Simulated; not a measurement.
# MnSn₂: which moments are parallel?

MnSn₂ (space group I4/mcm, No. 140). Collinear spins, PBEsol. Arrows show the moments; their direction in space is only a way to draw them. Other atoms are drawn small. Thin lines mark a cell that repeats in the calculation.

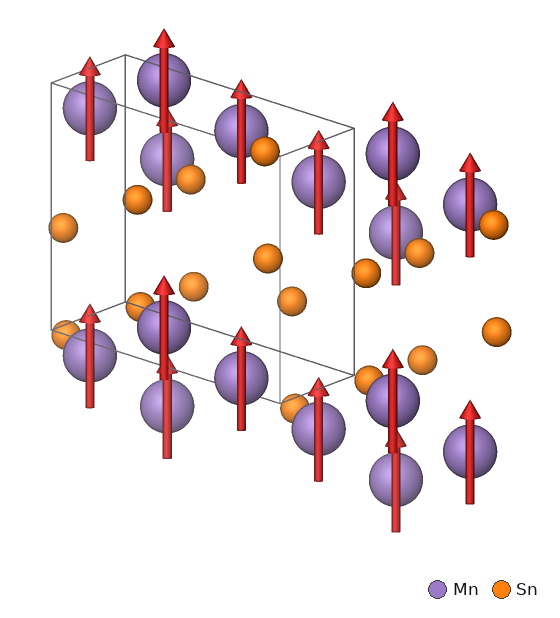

The Mn atoms carry 2.51 μB each, as the program attributes them to the atoms. All Mn moments point the same way: the order is ferromagnetic. Whether this order is the lowest in energy takes runs of other orders to tell.

Cost of the run (SCF, PBEsol, spin-polarised, MnSn2, 6 atoms, k-mesh 10×10×10, cutoff 420 eV): 29 s of wall time on 4 threads of Arm Neoverse V1, shared host.
